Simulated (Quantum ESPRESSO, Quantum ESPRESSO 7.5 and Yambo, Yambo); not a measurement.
# Diamond (Fd-3m, 2 atoms a cell): one start, several treatments of the self-energy

Aim: compare treatments of exchange, screening and correlation for the gap of Diamond (Fd-3m, 2 atoms a cell).

Calculated with Quantum ESPRESSO 7.5 and Yambo 5.3.0; PBE and many-body steps on it, plane waves.

**What was measured.**

- Gap 5.5 eV: band gap, experimental literature value; bulk crystal (quoted in “Fermi level pinning by defects can explain the large reported carbon 1s binding energy variations in diamond”, 2019, arxiv:1902.02958).

- Gap 5.47 eV: experimental band gap used as input; bulk crystal (quoted in “Enhanced Electron Emission Performance and Air‐Surface Stability in ScO‐Terminated Diamond for Thermionic Energy Converters”, 2024, pmc:11600692).

## Step 1: The structure

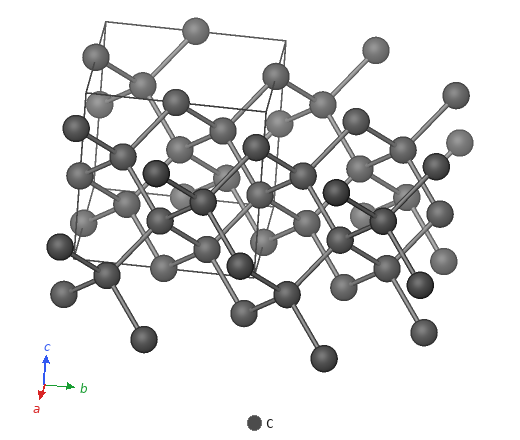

The starting structure, seen slightly off an axis (carbon dark grey). 2×2×1 cells are drawn. This picture shows the conventional cell, with its axes. Some periodic images of atoms are drawn too.

The cell and positions come from the Crystallography Open Database and are kept as given unless a step says otherwise.

## Step 2: Empty states on the mesh, 10×10×10 mesh, 137 bands

This step: Quantum ESPRESSO 7.5; DFT, PBE, plane waves, norm-conserving pseudopotentials.

The sums over transitions need many empty states on a uniform mesh; this step solves for them.

pw.in reads:

```
&control
  calculation = 'nscf'
  prefix = 'x'
  outdir = 'o'
  pseudo_dir = 'pseudo'
/
&system
  ibrav = 0
  nat = 2
  ntyp = 1
  ecutwfc = 74.0
  nbnd = 137
  force_symmorphic = .true.
/
&electrons
  conv_thr = 1e-9
  electron_maxstep = 80
  diago_full_acc = .true.
  diago_thr_init = 5e-6
/
ATOMIC_SPECIES
  C 12.011 C.upf
CELL_PARAMETERS angstrom
  -0.0000000000 1.7833700000 1.7833700000
  1.7833700000 0.0000000000 1.7833700000
  1.7833700000 1.7833700000 0.0000000000
ATOMIC_POSITIONS crystal
  C 0.0000000000 0.0000000000 0.0000000000
  C 0.2500000000 0.2500000000 0.2500000000
K_POINTS automatic
  10 10 10 0 0 0
```

Launch:

```console
OMP_NUM_THREADS=1 mpirun -n 8 pw.x -nk 4 -in pw.in > pw.out
```

The log of the run:

```text
Program PWSCF v.7.5 starts

     This program is part of the open-source Quantum ESPRESSO suite
     for quantum simulation of materials; please cite
         "P. Giannozzi et al., J. Phys.:Condens. Matter 21 395502 (2009);
         "P. Giannozzi et al., J. Phys.:Condens. Matter 29 465901 (2017);
         "P. Giannozzi et al., J. Chem. Phys. 152 154105 (2020);
     in publications or presentations arising from this work. More details at

     Atomic positions and unit cell read from directory:
     o/x.save/

     Message from routine setup:
[...]
289.8433

          k = 0.1414 0.1414-0.1414 (   833 PWs)   bands (ev):

[...]
200.3230 200.3774 200.3774 203.0604 203.4909 203.9202 203.9202 205.7895
     [... 6 further rows ...]
   276.6814 276.6814 277.4526 281.3147 282.8143 282.8143 287.1457 288.6348
   288.6348

          k = 0.2121 0.2121-0.2121 (   827 PWs)   bands (ev):

     [... further k-points ...]

     highest occupied, lowest unoccupied level (ev):    13.3585   17.5877

     XML data file, pseudopotentials, collected wavefunctions

=------------------------------------------------------------------------------=
   JOB DONE.
=------------------------------------------------------------------------------=
```

Elapsed: 9.3 s, on 8 MPI ranks of Intel Xeon 6975P-C (Granite Rapids), shared host; peak memory 0.45 GiB.

Numbers from this step:

- gap: 4.229 eV
- k of the valence top: 0, 0, 0
- k of the conduction bottom: 0, 0.4, 0.4
- least direct gap: 5.626 eV
- k points computed: 47
- lowest point of the top converged band, above the valence top: 268.4129 eV

On this mesh the gap is 4.229 eV.

The density comes from a self-consistent run that is not shown.

## Step 3: Conversion and set-up

This step: Yambo 5.3.0; conversion and set-up on PBE, plane waves, norm-conserving pseudopotentials.

The states are converted to the many-body program's format and the q mesh is built.

Launch:

```console
(cd o/x.save; p2y > p2y.log; mv SAVE ../..); yambo > setup.log
```

The log of the run:

```text
 Yambo, version 5.3.0

 [02] CORE Variables Setup
 =========================

  [02.01] Unit cells
  ==================

  Cell kind             :  FCC
  Atoms in the cell     :  C
  number of C  atoms    :  2

  List of atomic masses
  Mass of C     :  12.01100

  List of atomic coordinates    : [cc]
  C1       :  0.000000  0.000000  0.000000  order 1
  C2       :  1.685040  1.685040  1.685040  order 2

  Alat factors          :  3.370081  3.370081  3.370081 [a.u.]
  Direct lattice volume :  76.55102 [a.u.]
  Direct lattice vectors:  A[ 1 ]  A[ 2 ]  A[ 3 ]
[...]
Q [ 1]         [rlu]:  0.000000  0.000000  0.000000
 Q [ 2]         [rlu]: -0.96442E-17 -0.96442E-17  0.10000
 Q [ 3]         [rlu]: -0.20298E-16 -0.20298E-16  0.20000
[...]
Q [ 8]         [rlu]: -0.91396E-17  0.10000      0.20000
 Q [ 9]         [rlu]: -0.13734E-17  0.10000      0.30000
 Q [10]         [rlu]:  0.35031E-16  0.10000      0.40000
     [... 35 further rows ...]
 Q [46]         [rlu]:  0.200000  0.400000 -0.300000
 Q [47]         [rlu]:  0.200000 -0.500000 -0.300000

  [03.01] X indexes
  =================

   [03.01.01] Sigma indexes
   ========================

 [06] Game Over & Game summary
```

## Step 4: G0W0, Godby-Needs plasmon pole

Now the one-shot GW correction: screening in the RPA, then the self-energy of the levels asked for.

This step: G0W0 on PBE, plane waves, norm-conserving pseudopotentials.

gw2.in reads:

```
HF_and_locXC
gw0
dyson
ppa
em1d
rim_cut
RandQpts= 1000000
RandGvec= 1 RL
EXXRLvcs= 74 Ry
VXCRLvcs= 296 Ry
Chimod= "HARTREE"
% BndsRnXp
 1 | 58 |
%
NGsBlkXp= 17 Ry
% LongDrXp
 1 | 1 | 1 |
%
% GbndRnge
 1 | 58 |
%
DysSolver= "n"
ExtendOut
PPAPntXp= 27.21138 eV
% QPkrange
 1 | 1 | 3 | 6 |
 28 | 28 | 3 | 6 |
%
```

Launch:

```console
OMP_NUM_THREADS=1 mpirun -n 8 yambo -F gw2.in -J gw2 -C gw2 > gw2.log
```

The log of the run:

```text
 Yambo, version 5.3.0

 [02] CORE Variables Setup
 =========================

  [... cell, symmetries and grids as in the set-up ...]

  [02.05] Energies & Occupations
  ==============================

  [X] === General ===
  [X] Electronic Temperature                        :  0.000000  0.000000 [eV K]
  [X] Bosonic    Temperature                        :  0.000000  0.000000 [eV K]
  [X] Finite Temperature mode                       : no
  [X] El. density                                   :  0.70524E+24 [cm-3]
  [X] Fermi Level                                   :  13.35851 [eV]

  [X] === Gaps and Widths ===
  [X] Conduction Band Min                           :  4.229215 [eV]
  [X] Valence Band Max                              :  0.000000 [eV]
  [X] Filled Bands                                  :   4
  [X] Empty Bands                                   :    5  137
  [X] Direct Gap                                    :  5.625542 [eV]
  [X] Direct Gap localized at k                     :  1
  [X] Indirect Gap                                  :  4.229215 [eV]
  [X] Indirect Gap between kpts                     :   1  28
  [X] Last valence band width                       :  8.133263 [eV]
  [X] 1st conduction band width                     :  5.284058 [eV]

 [03] Transferred momenta grid and indexing
 ==========================================

 IBZ Q-points                                      :   47
 BZ  Q-points                                      :  1000

 K/Q-points units:
 rlu = crystal or reduced units; cc = cartesian coordinates; iku = interal k-units

 Q [ 1]         [rlu]:  0.000000  0.000000  0.000000
 Q [ 2]         [rlu]: -0.96442E-17 -0.96442E-17  0.10000
 Q [ 3]         [rlu]: -0.20298E-16 -0.20298E-16  0.20000
 Q [ 4]         [rlu]:  0.52571E-17  0.52571E-17  0.30000
 Q [ 5]         [rlu]: -0.40596E-16 -0.40596E-16  0.40000
 Q [ 6]         [rlu]:  0.84430E-16  0.84430E-16 -0.50000
 Q [ 7]         [rlu]: -0.74957E-17  0.10000      0.10000
 Q [ 8]         [rlu]: -0.91396E-17  0.10000      0.20000
 Q [ 9]         [rlu]: -0.13734E-17  0.10000      0.30000
 Q [10]         [rlu]:  0.35031E-16  0.10000      0.40000
     [... 35 further rows ...]
 Q [46]         [rlu]:  0.200000  0.400000 -0.300000
 Q [47]         [rlu]:  0.200000 -0.500000 -0.300000

 [04] Coloumb potential Random Integration (RIM)
 ===============================================

  [04.01] RIM initialization
  ==========================

  * Diagonal components only detected *

  8 x (sBL volume)        :  0.025923 [a.u.]
  sBZ random points       :  1000000
  Points outside the sBZ  :   7999624
  RL volume               :  3.240325 [a.u.]
  Integrated volume       :  3.240478 [a.u.]

  [04.02] RIM integrals
  =====================

  Gamma point sphere radius             :  0.053684 [a.u.]
  Points outside the sphere             :   799635
  [Int_sBZ(q=0) 1/q^2]*(Vol_sBZ)^(-1/3) =:  7.763403
                                 should be <:  7.795600

  Summary of Coulomb integrals for non-metallic bands |Q|[au] RIM/Bare

  Q [1] 0.100000E-4 0.995870 * Q [2] 0.161462 1.064378
  Q [7] 0.186440 1.062849 * Q [15] 0.263666 1.025826
  Q [8] 0.309176 1.018699 * Q [3] 0.322924 1.016443
  Q [16] 0.372880 1.012926 * Q [14] 0.406337 1.010601
  Q [32] 0.416893 1.010058 * Q [9] 0.456683 1.008230
  Q [17] 0.484386 1.007395 * Q [4] 0.484386 1.007314
[...]
Q [26] 0.927528 1.002035 * Q [31] 0.932201 1.002157
  Q [43] 0.932201 1.002016 * Q [44] 0.950662 1.002091
  Q [46] 0.964276 1.001910 * Q [30] 0.968772 1.001792
  Q [47] 1.004011 1.001890

 [WARNING] [Xp] User bands 1-58 break level degeneracy

 [05] Dipoles
 ============

  [05.01] Setup: observables and procedures
  =========================================

 [06] Dynamic Dielectric Matrix (PPA)
 ====================================

 [SLK-Inversion]  Pools        :  2
 [SLK-Inversion]  BLACS grid   :  2  2

 [WR./gw2//ndb.pp]---------------------------------------------------------------
  Brillouin Zone Q/K grids (IBZ/BZ)                :    47  1000    47  1000
  RL vectors                                       :  1211 [WF]
  Coulomb cutoff potential                         : none
  Electronic Temperature                           :  0.000000 [K]
  Bosonic    Temperature                           :  0.000000 [K]
  PPA    diel. fun.  energies                      : Perdew, Burke & Ernzerhof(X)+Perdew, Burke & Ernzerhof(C)
  wavefunctions                                    : Perdew, Burke & Ernzerhof(X)+Perdew, Burke & Ernzerhof(C)
  Global Gauge                                     : length
  X matrix size                                    :  113
  X band range                                     :    1   58
  X e/h energy range                               : -1.000000 -1.000000 [eV]
  X Time ordering                                  : R
  X Hxc Kernel                                     : HARTREE
  X Drude frequency                                :  0.000000  0.000000
  X poles                                          :  100.0000 [o/o]
  RL vectors in the sum                            :  1211
  [r,Vnl] included                                 : yes
  Field direction                                  :  0.577350E-5  0.577350E-5  0.577350E-5
  BZ energy Double Grid                            : no
  BZ energy DbGd points                            : 0
  BZ Q point size factor                           : -1.000000
  X Optical Averaged directions                    : none

 [07] Local Exchange-Correlation + Non-Local Fock
 ================================================

 [VXC] Plane waves :   6615
 [EXS] Plane waves :   893

 QP @ state[ 1 ] K range:  1  1
 QP @ state[ 1 ] b range:   3   6
 QP @ state[ 2 ] K range:  28  28
 QP @ state[ 2 ] b range:   3   6

 [xc] Functional : Perdew, Burke & Ernzerhof(X)+Perdew, Burke & Ernzerhof(C)
 [xc] LIBXC used to calculate xc functional
  PP Number of Atomic Species                      :  1
  NLCC RL compoments                               :   6615
  PP Number of Atomic Species                      :  1
  NLCC RL compoments                               :   6615

 [xc] E_xc :  -3.558492 [Ha]
      E_xc :  -7.116984 [Ry]

  Local XC kind (lXC) : Perdew, Burke & Ernzerhof(X)+Perdew, Burke & Ernzerhof(C)
  Non-Local XC kind (nlXC) : Hartree-Fock

  Corrections @ K [1] :  [eV]
 <3|nlXC|3> = -19.20058  0.11441E-16 <3|lXC|3> = -16.96236  0.000000
 <4|nlXC|4> = -19.20058 -0.87361E-17 <4|lXC|4> = -16.96236  0.000000
 <5|nlXC|5> = -9.601876  0.31427E-17 <5|lXC|5> = -15.64308  0.000000
 <6|nlXC|6> = -9.601869  0.32683E-18 <6|lXC|6> = -15.64308  0.000000

  Corrections @ K [28] :  [eV]
 <3|nlXC|3> = -20.48115  0.12659E-16 <3|lXC|3> = -15.94937  0.000000
 <4|nlXC|4> = -20.48111 -0.65372E-17 <4|lXC|4> = -15.94937  0.18882E-15
 <5|nlXC|5> = -8.604842  0.29872E-18 <5|lXC|5> = -13.98435  0.94408E-16
 <6|nlXC|6> = -7.487469  0.49692E-18 <6|lXC|6> = -13.27776  0.23602E-16

 [08] Dyson equation: Newton solver
 ==================================

  [08.01] G0W0 (W PPA)
  ====================

  [  GW  ] Bands range     :    1   58
  [GW/PPA] G damping       :  0.100000 [eV]

  QP @ state[ 1 ] K range:  1  1
  QP @ state[ 1 ] b range:   3   6
  QP @ state[ 2 ] K range:  28  28
  QP @ state[ 2 ] b range:   3   6

   Sc/G bands                                       :    1   58
   Sc/G damping                                     :  0.100000 ev
   Sc bands terminator                              : no
   Sx RL components                                 :   893

   QP @ state[ 1 ] K range                          :  1  1
   QP @ state[ 1 ] b range                          :   3   6
   QP @ state[ 2 ] K range                          :  28  28
   QP @ state[ 2 ] b range                          :   3   6
   GF energies kind                                 : Perdew, Burke & Ernzerhof(X)+Perdew, Burke & Ernzerhof(C)
   GF WF`s kind                                     : Perdew, Burke & Ernzerhof(X)+Perdew, Burke & Ernzerhof(C)
   Xs energies kind                                 : Perdew, Burke & Ernzerhof(X)+Perdew, Burke & Ernzerhof(C)
   Xs WF`s kind                                     : Perdew, Burke & Ernzerhof(X)+Perdew, Burke & Ernzerhof(C)

 [11] Game Over & Game summary
```

This step gave:

```yaml
g0w0_gap_on_the_points_computed: 5.472 eV
starting_gap_on_the_mesh: 4.229 eV
k_of_the_valence_top: 0, 0, 0
k_of_the_conduction_bottom: 0, 0.4, 0.4
least_direct_g0w0_gap_on_the_computed_points: 7.387 eV
z_at_the_valence_top: 0.8309
z_at_the_conduction_bottom: 0.8417
```

The gap on the mesh goes from 4.23 eV to 5.47 eV, a correction of +1.24 eV.

(Part 1 of 2 ends here.)

[Paths, hosts, dates, memory and timing lines, banners, echoed tables and standing remarks are left out of the program output.]

[Logs are printed without paths, hosts, clocks, repeated set-up lines and the standing remarks that a program may print on its own settings, such as how far it seeks lower states.]

[Runs of the session that timed out or met a known fault of the program may be left out.]

[Hosts, paths, dates, database ids (printed as entryN), source tags and the programs' standing remarks are cut or masked in the printed files.]
